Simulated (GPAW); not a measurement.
**LiBr (Fm-3m): changed settings of a GW run in GPAW**

Aim: change inputs of a GW run on LiBr (Fm-3m) and see what moves.

Main program and level: GPAW 26.7.0; PBE and many-body steps on it, plane waves.

**1. The starting structure**

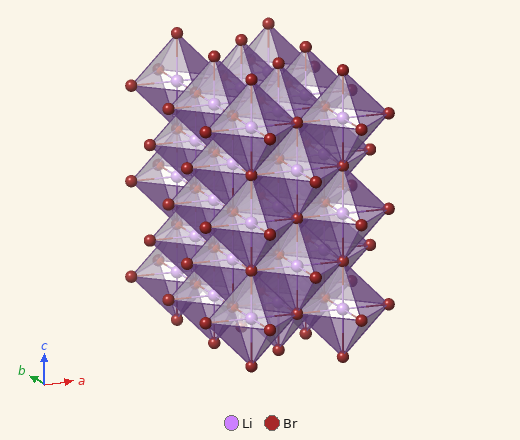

Start, viewed slightly off an axis; lithium purple, bromine red. 1×2×2 cells are drawn. This picture shows the conventional cell, with its axes. Some periodic images of atoms are drawn too.

Structure file:

```cif
data_structure
_symmetry_space_group_name_H-M 'P 1'
_symmetry_Int_Tables_number 1
_cell_length_a 3.8900
_cell_length_b 3.8900
_cell_length_c 3.8900
_cell_angle_alpha 60.000
_cell_angle_beta 60.000
_cell_angle_gamma 60.000
_cell_volume 41.62
loop_
_atom_site_label
_atom_site_type_symbol
_atom_site_fract_x
_atom_site_fract_y
_atom_site_fract_z
_atom_site_occupancy
Li1 Li 0.00000 0.00000 0.00000 1
Br2 Br 0.50000 0.50000 0.50000 1
```

The cell and positions come from the Crystallography Open Database and are kept as given unless a step says otherwise.

**2. Base**

This step: GPAW 26.7.0; G0W0 on PBE, plane waves, PAW.

Now the one-shot GW correction: screening in the RPA, then the self-energy of the levels asked for.

run.py reads:

```python
import json
import numpy as np
from gpaw.mpi import world
from gpaw.response.g0w0 import G0W0

gw = G0W0('full.gpw',
    filename='gw',
    kpts=[0],
    bands=(2, 6),
    ecut=175,
    nbands=218,
    integrate_gamma='WS',
    ppa=True)
gw.calculate()
res = {mode: {k: v for k, v in r.items() if k != 'sigma_eskwn'}
       for mode, r in gw.all_results.items()}

if world.rank == 0:
    with open('result.json', 'w') as f:
        json.dump(res, f, default=lambda x: x.tolist())
```

The run is started by

```
$ mpirun -n 4 gpaw python run.py
```

Numbers of over 12 decimals in the logs are rounded to 6 here.

Output:

```text
Using integrator: PointIntegrator
FrequencyGridDescriptor(from 0.000+0.000j to 0.000+27.211j eV, 2 points)
Nonperiodic BCs:  [False False False]
Using integrator: PointIntegrator
FrequencyGridDescriptor(from 0.000+0.000j to 0.000+27.211j eV, 2 points)
Nonperiodic BCs:  [False False False]
  ___  _ _ _
 |   || | | |
 | | || | | |
 |__ ||_____|
 |___|

BZ k-points: Symmetries present (total): 48

  [... matrices ...]
216 k-points: 6 x 6 x 6 Monkhorst-Pack grid + [1/12,1/12,1/12]
16 k-points in the irreducible part of the Brillouin zone
       k-points in crystal coordinates                weights
   0:     0.00000000    0.00000000    0.00000000          1/216
   1:     0.16666667    0.16666667    0.00000000          6/216
   2:     0.16666667    0.16666667    0.16666667          8/216
   3:     0.33333333    0.16666667    0.16666667         12/216
   4:     0.33333333    0.33333333   -0.33333333         12/216
   5:     0.33333333    0.33333333    0.00000000          6/216
   6:     0.33333333    0.33333333    0.16666667         24/216
   7:     0.33333333    0.33333333    0.33333333          8/216
   8:     0.50000000    0.33333333   -0.33333333         24/216
   9:     0.50000000    0.33333333   -0.16666667         12/216
          ...
  15:     0.50000000    0.50000000    0.50000000          4/216

Distributing spins, k-points and bands (1 x 1 x 4) over 4 processes
Number of blocks: 1

Quasi particle states:
k-points (IBZ indices): [0]
Band range: (2, 6)
  [... matrices ...]
Computational parameters:
Plane wave cut-off: 175 eV
Number of bands: 218
Coulomb cutoff: None
Broadening: 0.1 eV

fxc modes: GW
Kernel: RPA
Using Godby-Needs plasmon-pole approximation:
  Fitting energy: i*E0, E0 = 1.000 Hartree
Summing all q:

Calculating screened Coulomb potential
No Coulomb truncation
FrequencyGridDescriptor(from 0.000+0.000j to 0.000+27.211j eV, 2 points)
Removing empty qpoint cache files...

Calculating chi0 body with:
    Ground state adapter containing:
    Number of spins: 1
    Number of kpoints: 216
    Number of irreducible kpoints: 16
    Number of completely occupied states: 4
    Number of partially occupied states: 4
    Occupied states memory: 0.84375 M / cpu

    Linear response parametrization:
    q_c: [1.3877787807814457e-17, 1.3877787807814457e-17, 1.3877787807814457e-17]
    Number of frequency points: 2
    Planewave cutoff: 175.0
    Number of bands: 218
    Number of planewaves: 229
    Broadening (eta): 1e-06
    comm.size: 4
    kncomm.size: 4
    blockcomm.size: 1

    Memory estimate of potentially large arrays:
        chi0_wGG: 1.600372 M / cpu
Integrating chi0 body.

Symmetries of q_c:
    Direct symmetries (Uq -> q): 48
    Indirect symmetries (TUq -> q): 0
In total 48 allowed symmetries.

  [... matrices ...]
16 groups of equivalent kpoints. 92.592593% reduction.

Integral kind: response function
Integrating chi0 head and wings.

Symmetries of q_c:
    Direct symmetries (Uq -> q): 48
    Indirect symmetries (TUq -> q): 0
In total 48 allowed symmetries.

  [... matrices ...]
16 groups of equivalent kpoints. 92.592593% reduction.

Integral kind: response function wings

Calculating chi0 body with:
    Ground state adapter containing:
    Number of spins: 1
    Number of kpoints: 216
    Number of irreducible kpoints: 16
    Number of completely occupied states: 4
    Number of partially occupied states: 4
[... the further q-points ...]

Results:
f:      Occupation numbers
eps:     KS-eigenvalues [eV]
vxc:     KS vxc [eV]
exx:     Exact exchange [eV]
sigma:   Self-energies [eV]
dsigma:  Self-energy derivatives
Z:       Renormalization factors
qp:      QP-energies [eV]

k-point 0 (0): (0.000, 0.000, 0.000)                GW
band       f     eps     vxc     exx   sigma  dsigma       Z      qp
                                                                   GW
   2   1.000   0.844 -16.264 -19.835   1.595  -0.230   0.813  -0.761
   3   1.000   0.844 -16.264 -19.835   1.595  -0.230   0.813  -0.761
   4   0.000   5.781 -10.392  -6.257  -3.398  -0.182   0.846   6.403
   5   0.000  11.387  -9.104  -4.418  -3.756  -0.191   0.839  12.168
```

The job ended after 2.3 min (4 MPI ranks of Intel Xeon 6975P-C (Granite Rapids), shared host; peak memory 1.2 GiB; 9.1 min of CPU time).

This step gave:

```yaml
g0w0_gap_on_the_points_computed: 7.165 eV
least_direct_g0w0_gap_on_the_computed_points: 7.165 eV
z_at_the_valence_top: 0.8128
z_at_the_conduction_bottom: 0.8458
starting_gap_on_the_mesh: 4.936 eV
k_of_the_valence_top: 0, 0, 0
k_of_the_conduction_bottom: 0, 0, 0
```

The gap on the mesh goes from 4.94 eV to 7.16 eV, a correction of +2.23 eV.

**3. Fit frequency of the plasmon pole**

Changes to run.py since step 2:

```diff
@@ -12,3 +12,4 @@
     integrate_gamma='WS',
-    ppa=True)
+    ppa=True,
+    E0=5.0)
 gw.calculate()
```

The run is started by

```
$ mpirun -n 4 gpaw python run.py
```

Output:

```text
Using integrator: PointIntegrator
FrequencyGridDescriptor(from 0.000+0.000j to 0.000+5.000j eV, 2 points)
Nonperiodic BCs:  [False False False]
Using integrator: PointIntegrator
FrequencyGridDescriptor(from 0.000+0.000j to 0.000+5.000j eV, 2 points)
Nonperiodic BCs:  [False False False]
  ___  _ _ _
 |   || | | |
 | | || | | |
 |__ ||_____|
 |___|

BZ k-points: Symmetries present (total): 48

  [... matrices ...]
216 k-points: 6 x 6 x 6 Monkhorst-Pack grid + [1/12,1/12,1/12]
16 k-points in the irreducible part of the Brillouin zone
       k-points in crystal coordinates                weights
   0:     0.00000000    0.00000000    0.00000000          1/216
   1:     0.16666667    0.16666667    0.00000000          6/216
   2:     0.16666667    0.16666667    0.16666667          8/216
[...]
9:     0.50000000    0.33333333   -0.16666667         12/216
          ...
  15:     0.50000000    0.50000000    0.50000000          4/216

Distributing spins, k-points and bands (1 x 1 x 4) over 4 processes
Number of blocks: 1

Quasi particle states:
k-points (IBZ indices): [0]
Band range: (2, 6)
  [... matrices ...]
Computational parameters:
Plane wave cut-off: 175 eV
Number of bands: 218
Coulomb cutoff: None
Broadening: 0.1 eV

fxc modes: GW
Kernel: RPA
Using Godby-Needs plasmon-pole approximation:
  Fitting energy: i*E0, E0 = 0.184 Hartree
Summing all q:

Calculating screened Coulomb potential
No Coulomb truncation
FrequencyGridDescriptor(from 0.000+0.000j to 0.000+5.000j eV, 2 points)
Removing empty qpoint cache files...

Calculating chi0 body with:
    Ground state adapter containing:
    Number of spins: 1
    Number of kpoints: 216
    Number of irreducible kpoints: 16
    Number of completely occupied states: 4
    Number of partially occupied states: 4
    Occupied states memory: 0.84375 M / cpu

    Linear response parametrization:
    q_c: [1.3877787807814457e-17, 1.3877787807814457e-17, 1.3877787807814457e-17]
    Number of frequency points: 2
    Planewave cutoff: 175.0
    Number of bands: 218
    Number of planewaves: 229
    Broadening (eta): 1e-06
    comm.size: 4
    kncomm.size: 4
    blockcomm.size: 1

    Memory estimate of potentially large arrays:
        chi0_wGG: 1.600372 M / cpu
Integrating chi0 body.

Symmetries of q_c:
    Direct symmetries (Uq -> q): 48
    Indirect symmetries (TUq -> q): 0
In total 48 allowed symmetries.

  [... matrices ...]
16 groups of equivalent kpoints. 92.592593% reduction.

Integral kind: response function
Integrating chi0 head and wings.

Symmetries of q_c:
    Direct symmetries (Uq -> q): 48
    Indirect symmetries (TUq -> q): 0
In total 48 allowed symmetries.

  [... matrices ...]
16 groups of equivalent kpoints. 92.592593% reduction.

Integral kind: response function wings

Calculating chi0 body with:
    Ground state adapter containing:
    Number of spins: 1
    Number of kpoints: 216
    Number of irreducible kpoints: 16
    Number of completely occupied states: 4
    Number of partially occupied states: 4
[... the further q-points ...]

Results:
f:      Occupation numbers
eps:     KS-eigenvalues [eV]
vxc:     KS vxc [eV]
exx:     Exact exchange [eV]
sigma:   Self-energies [eV]
dsigma:  Self-energy derivatives
Z:       Renormalization factors
qp:      QP-energies [eV]

k-point 0 (0): (0.000, 0.000, 0.000)                GW
band       f     eps     vxc     exx   sigma  dsigma       Z      qp
                                                                   GW
   2   1.000   0.844 -16.264 -19.835   1.801  -0.263   0.792  -0.557
   3   1.000   0.844 -16.264 -19.835   1.801  -0.263   0.792  -0.557
   4   0.000   5.781 -10.392  -6.257  -3.236  -0.206   0.829   6.526
   5   0.000  11.387  -9.104  -4.418  -3.627  -0.227   0.815  12.251
```

The job ended after 2.3 min (4 MPI ranks; peak memory 1.2 GiB; 9.1 min of CPU time).

Numbers from this step:

```
G0W0 gap on the points computed              : 7.082 eV
least direct G0W0 gap on the computed points : 7.082 eV
Z at the valence top                         : 0.7918
Z at the conduction bottom                   : 0.8290
starting gap on the mesh                     : 4.936 eV
k of the valence top                         : 0, 0, 0
k of the conduction bottom                   : 0, 0, 0
```

Against G0W0 in GPAW (6×6×6 mesh, 218 bands, screening to 175 eV, Godby-Needs plasmon pole), the gap moves by −0.082 eV.

**4. Wider window of levels**

Changes to run.py since step 3:

```diff
@@ -8,3 +8,3 @@
     kpts=[0],
-    bands=(2, 6),
+    bands=(0, 8),
     ecut=175,
@@ -12,4 +12,3 @@
     integrate_gamma='WS',
-    ppa=True,
-    E0=5.0)
+    ppa=True)
 gw.calculate()
```

The run is started by

```
$ mpirun -n 4 gpaw python run.py
```

Output:

```text
Using integrator: PointIntegrator
FrequencyGridDescriptor(from 0.000+0.000j to 0.000+27.211j eV, 2 points)
Nonperiodic BCs:  [False False False]
Using integrator: PointIntegrator
FrequencyGridDescriptor(from 0.000+0.000j to 0.000+27.211j eV, 2 points)
Nonperiodic BCs:  [False False False]
  ___  _ _ _
 |   || | | |
 | | || | | |
 |__ ||_____|
 |___|

BZ k-points: Symmetries present (total): 48

  [... matrices ...]
216 k-points: 6 x 6 x 6 Monkhorst-Pack grid + [1/12,1/12,1/12]
16 k-points in the irreducible part of the Brillouin zone
[...]
sigma:   Self-energies [eV]
dsigma:  Self-energy derivatives
Z:       Renormalization factors
qp:      QP-energies [eV]

k-point 0 (0): (0.000, 0.000, 0.000)                GW
band       f     eps     vxc     exx   sigma  dsigma       Z      qp
                                                                   GW
   0   1.000 -12.578 -17.882 -26.319   6.964  -0.810   0.552 -13.392
   1   1.000   0.844 -16.264 -19.835   1.595  -0.230   0.813  -0.761
   2   1.000   0.844 -16.264 -19.835   1.595  -0.230   0.813  -0.761
[...]
6   0.000  11.387  -9.104  -4.418  -3.756  -0.191   0.839  12.168
   7   0.000  11.387  -9.104  -4.418  -3.756  -0.191   0.839  12.168
```

Run time: 3.2 min. Hardware: 4 MPI ranks; peak memory 1.2 GiB; 13 min of CPU time.

Numbers from this step:

```yaml
g0w0_gap_on_the_points_computed: 7.165 eV
least_direct_g0w0_gap_on_the_computed_points: 7.165 eV
starting_gap_on_the_mesh: 4.936 eV
k_of_the_valence_top: 0, 0, 0
k_of_the_conduction_bottom: 0, 0, 0
```

Against G0W0 in GPAW (6×6×6 mesh, 218 bands, screening to 175 eV, Godby-Needs plasmon pole), the gap moves by +0.000 eV.

**5. Low response cutoff**

Changes to run.py since step 4:

```diff
@@ -8,4 +8,4 @@
     kpts=[0],
-    bands=(0, 8),
-    ecut=175,
+    bands=(2, 6),
+    ecut=10,
     nbands=218,
```

The run is started by

```
$ mpirun -n 4 gpaw python run.py
```

Output:

```text
Using integrator: PointIntegrator
FrequencyGridDescriptor(from 0.000+0.000j to 0.000+27.211j eV, 2 points)
Nonperiodic BCs:  [False False False]
Using integrator: PointIntegrator
FrequencyGridDescriptor(from 0.000+0.000j to 0.000+27.211j eV, 2 points)
Nonperiodic BCs:  [False False False]
  ___  _ _ _
 |   || | | |
 | | || | | |
 |__ ||_____|
 |___|

BZ k-points: Symmetries present (total): 48

  [... matrices ...]
216 k-points: 6 x 6 x 6 Monkhorst-Pack grid + [1/12,1/12,1/12]
16 k-points in the irreducible part of the Brillouin zone
       k-points in crystal coordinates                weights
   0:     0.00000000    0.00000000    0.00000000          1/216
   1:     0.16666667    0.16666667    0.00000000          6/216
   2:     0.16666667    0.16666667    0.16666667          8/216
[...]
9:     0.50000000    0.33333333   -0.16666667         12/216
          ...
  15:     0.50000000    0.50000000    0.50000000          4/216

Distributing spins, k-points and bands (1 x 1 x 4) over 4 processes
Number of blocks: 1

Quasi particle states:
k-points (IBZ indices): [0]
Band range: (2, 6)
  [... matrices ...]
Computational parameters:
Plane wave cut-off: 10 eV
Number of bands: 218
Coulomb cutoff: None
Broadening: 0.1 eV

fxc modes: GW
Kernel: RPA
Using Godby-Needs plasmon-pole approximation:
  Fitting energy: i*E0, E0 = 1.000 Hartree
Summing all q:

Calculating screened Coulomb potential
No Coulomb truncation
FrequencyGridDescriptor(from 0.000+0.000j to 0.000+27.211j eV, 2 points)
Removing empty qpoint cache files...

Calculating chi0 body with:
    Ground state adapter containing:
    Number of spins: 1
    Number of kpoints: 216
    Number of irreducible kpoints: 16
    Number of completely occupied states: 4
    Number of partially occupied states: 4
    Occupied states memory: 0.84375 M / cpu

    Linear response parametrization:
    q_c: [1.3877787807814457e-17, 1.3877787807814457e-17, 1.3877787807814457e-17]
    Number of frequency points: 2
    Planewave cutoff: 10.0
    Number of bands: 218
    Number of planewaves: 1
    Broadening (eta): 1e-06
    comm.size: 4
    kncomm.size: 4
    blockcomm.size: 1

    Memory estimate of potentially large arrays:
        chi0_wGG: 3.0517578125e-05 M / cpu
Integrating chi0 body.

Symmetries of q_c:
    Direct symmetries (Uq -> q): 48
    Indirect symmetries (TUq -> q): 0
In total 48 allowed symmetries.

  [... matrices ...]
16 groups of equivalent kpoints. 92.592593% reduction.

Integral kind: response function
Integrating chi0 head and wings.

Symmetries of q_c:
    Direct symmetries (Uq -> q): 48
    Indirect symmetries (TUq -> q): 0
In total 48 allowed symmetries.

  [... matrices ...]
16 groups of equivalent kpoints. 92.592593% reduction.

Integral kind: response function wings

Calculating chi0 body with:
    Ground state adapter containing:
    Number of spins: 1
    Number of kpoints: 216
    Number of irreducible kpoints: 16
    Number of completely occupied states: 4
    Number of partially occupied states: 4
[... the further q-points ...]

Results:
f:      Occupation numbers
eps:     KS-eigenvalues [eV]
vxc:     KS vxc [eV]
exx:     Exact exchange [eV]
sigma:   Self-energies [eV]
dsigma:  Self-energy derivatives
Z:       Renormalization factors
qp:      QP-energies [eV]

k-point 0 (0): (0.000, 0.000, 0.000)                GW
band       f     eps     vxc     exx   sigma  dsigma       Z      qp
                                                                   GW
   2   1.000   0.844 -16.264 -19.835   2.382  -0.174   0.852  -0.169
   3   1.000   0.844 -16.264 -19.835   2.382  -0.174   0.852  -0.169
   4   0.000   5.781 -10.392  -6.257  -2.909  -0.170   0.855   6.829
   5   0.000  11.387  -9.104  -4.418  -3.183  -0.177   0.849  12.664
```

The job ended after 78 s (4 MPI ranks; peak memory 1.1 GiB).

Numbers from this step:

```
G0W0 gap on the points computed              : 6.997 eV
least direct G0W0 gap on the computed points : 6.997 eV
Z at the valence top                         : 0.8520
Z at the conduction bottom                   : 0.8550
starting gap on the mesh                     : 4.936 eV
k of the valence top                         : 0, 0, 0
k of the conduction bottom                   : 0, 0, 0
```

**6. Treatment of q = 0**

Changes to run.py since step 5:

```diff
@@ -9,5 +9,5 @@
     bands=(2, 6),
-    ecut=10,
+    ecut=175,
     nbands=218,
-    integrate_gamma='WS',
+    integrate_gamma='sphere',
     ppa=True)
```

The run is started by

```
$ mpirun -n 4 gpaw python run.py
```

Output:

```text
Using integrator: PointIntegrator
FrequencyGridDescriptor(from 0.000+0.000j to 0.000+27.211j eV, 2 points)
Nonperiodic BCs:  [False False False]
Using integrator: PointIntegrator
FrequencyGridDescriptor(from 0.000+0.000j to 0.000+27.211j eV, 2 points)
Nonperiodic BCs:  [False False False]
  ___  _ _ _
 |   || | | |
 | | || | | |
 |__ ||_____|
 |___|

BZ k-points: Symmetries present (total): 48

  [... matrices ...]
216 k-points: 6 x 6 x 6 Monkhorst-Pack grid + [1/12,1/12,1/12]
16 k-points in the irreducible part of the Brillouin zone
[...]
Results:
f:      Occupation numbers
eps:     KS-eigenvalues [eV]
vxc:     KS vxc [eV]
exx:     Exact exchange [eV]
sigma:   Self-energies [eV]
dsigma:  Self-energy derivatives
Z:       Renormalization factors
qp:      QP-energies [eV]

k-point 0 (0): (0.000, 0.000, 0.000)                GW
band       f     eps     vxc     exx   sigma  dsigma       Z      qp
                                                                   GW
   2   1.000   0.844 -16.264 -19.835   1.515  -0.226   0.816  -0.833
   3   1.000   0.844 -16.264 -19.835   1.515  -0.226   0.816  -0.833
   4   0.000   5.781 -10.392  -6.257  -3.326  -0.178   0.849   6.467
   5   0.000  11.387  -9.104  -4.418  -3.669  -0.186   0.843  12.244
```

Wall time 2.3 min (4 MPI ranks); peak memory 1.2 GiB; 9.1 min of CPU time.

Numbers from this step:

| Item | Value |
| --- | --- |
| G0W0 gap on the points computed | 7.300 eV |
| least direct G0W0 gap on the computed points | 7.300 eV |
| starting gap on the mesh | 4.936 eV |
| k of the valence top | 0, 0, 0 |
| k of the conduction bottom | 0, 0, 0 |

Against G0W0 in GPAW (6×6×6 mesh, 218 bands, screening to 175 eV, Godby-Needs plasmon pole), the gap moves by +0.136 eV.

(Continued in part 2 of 2.)

[Paths, hosts, dates, memory and timing lines, banners, echoed tables and standing remarks are left out of the program output.]

[Logs are printed without paths, hosts, clocks, repeated set-up lines and the standing remarks that a program may print on its own settings, such as how far it seeks lower states.]

[Runs of the session that timed out or met a known fault of the program may be left out.]

[Hosts, paths, dates, database ids (printed as entryN), source tags and the programs' standing remarks are cut or masked in the printed files.]
